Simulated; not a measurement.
# Formation energy of I_Cl in NaCl

I on a Cl site (I_Cl) in NaCl (Fm3̄m), in a supercell of 54 atoms. The energies are PBEsol results of an electronic-structure code. Formation energies are given with chemical potentials of the pure elements. For Cl that is the Cl-rich limit. Other conditions shift all charge states alike, by an amount that depends on the compounds of I too. The solid line is the lowest formation energy, dotted lines continue each charge state, and the slope is the charge.

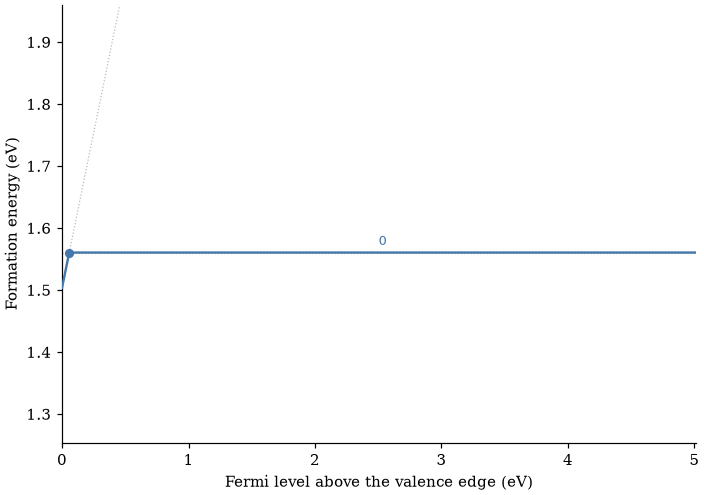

From the valence edge to the conduction edge the lowest charge state goes +1 → 0. The transition level is ε(+1/0) = 0.06 eV, counted from the valence edge. ε(+1/0) lies so close to a band edge that a cell of 54 atoms can't tell it from a shallow level.

Charge states from +1 to −1 were run. In charge state −1 carriers would sit in a band of the host, so it is left out. The corrections for finite cell size reach 0.49 eV. PBEsol gives a gap of 5.01 eV, probably less than the measured one, and it can misplace deep levels by an eV or more. The chemical potential of I is that of the pure element; where a compound with the host's elements holds it more firmly, the true limit is lower, which raises all these energies alike and leaves the levels alone.

Unless a measurement is named, the values are calculated.

Wall times in the study that this comes from, which may hold more runs than are used here, all on 4 threads of Arm Neoverse V2, shared host:

| run | level | formula | atoms | charge | k-mesh | cutoff | runs | wall time |
| --- | --- | --- | --- | --- | --- | --- | --- | --- |
| relaxation of atoms | PBEsol, spin-polarised | Na27ICl26 | 54 | -1 | 1×1×1 | 420 eV | 1 | 85 s |
| relaxation of atoms | PBEsol | Na27ICl26 | 54 | 0 | 1×1×1 | 420 eV | 1 | 42 s |
| relaxation of atoms | PBEsol, spin-polarised | Na27ICl26 | 54 | +1 | 1×1×1 | 420 eV | 1 | 4.5 min |
| SCF | PBEsol | NaCl | 2 in the unit cell | 0 | 1×1×1 | 420 eV | 1 | 10 s |
| SCF and bands | PBEsol | NaCl | 2 | 0 | 9×9×9 | 420 eV | 2 | 0.64 s each |
| SCF and fields at the nuclei, from a saved state | PBEsol, spin-polarised | Na27ICl26 | 54 | -1 | 2×2×2 | 420 eV | 1 | 3.1 min |
| SCF, from a saved state | PBEsol | Na27ICl26 | 54 | 0 | 2×2×2 | 420 eV | 3 | 64 to 74 s each |
| SCF and fields at the nuclei, from a saved state | PBEsol, spin-polarised | Na27ICl26 | 54 | +1 | 2×2×2 | 420 eV | 1 | 3.1 min |
| SCF | PBEsol | NaCl | 54 | 0 | 2×2×2 | 420 eV | 1 | 19 s |
| place-levels (post-processing) | PBEsol | Na27ICl26 | 54 | 0 | – | – | 1 | 0.31 s |

Each time is that of one step. Some steps read the files of earlier runs, which need not all be listed here.
